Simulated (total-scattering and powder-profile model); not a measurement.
# What X-rays and neutrons weigh differently in SrMnO₃

SrMnO₃, orthorhombic, space group C222₁ (No. 20); a = 5.551 Å, b = 9.573 Å and c = 9.289 Å (computed by DFT). Both functions were computed from this structure, cut at Q = 25 Å⁻¹.

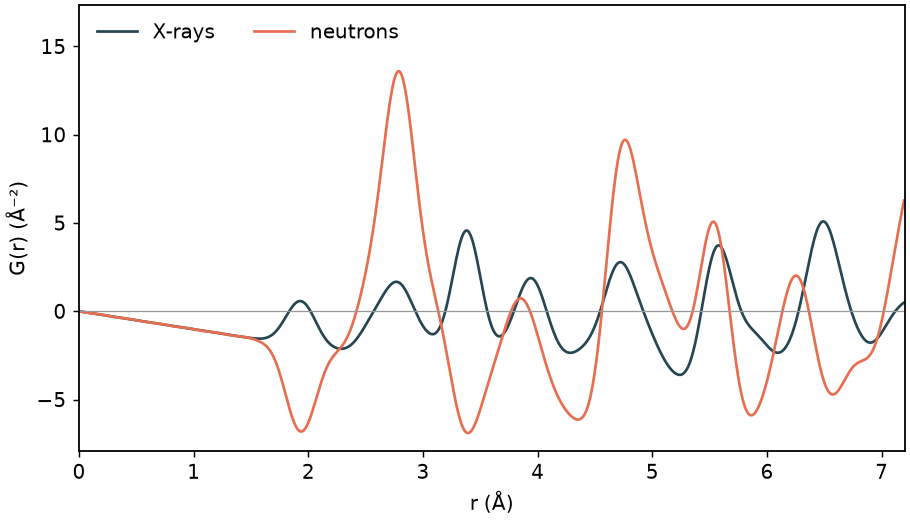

Every pair of atoms contributes at the same distance to both curves, but not with the same weight, since it counts by the product of what both atoms scatter. Sr–Mn pairs, nearest at 3.35 Å, have a weight of 3.14 with X-rays and −1.53 with neutrons (1 would be a pair of average scatterers). With a negative weight such pairs lower the curve where they lie. X-rays weigh atoms by their electrons (Sr 38, Mn 25 and O 8), neutrons by nuclear scattering lengths (Sr 7.0 fm, Mn −3.7 fm and O 5.8 fm). The run says nothing on whether this crystal structure is the stable one.
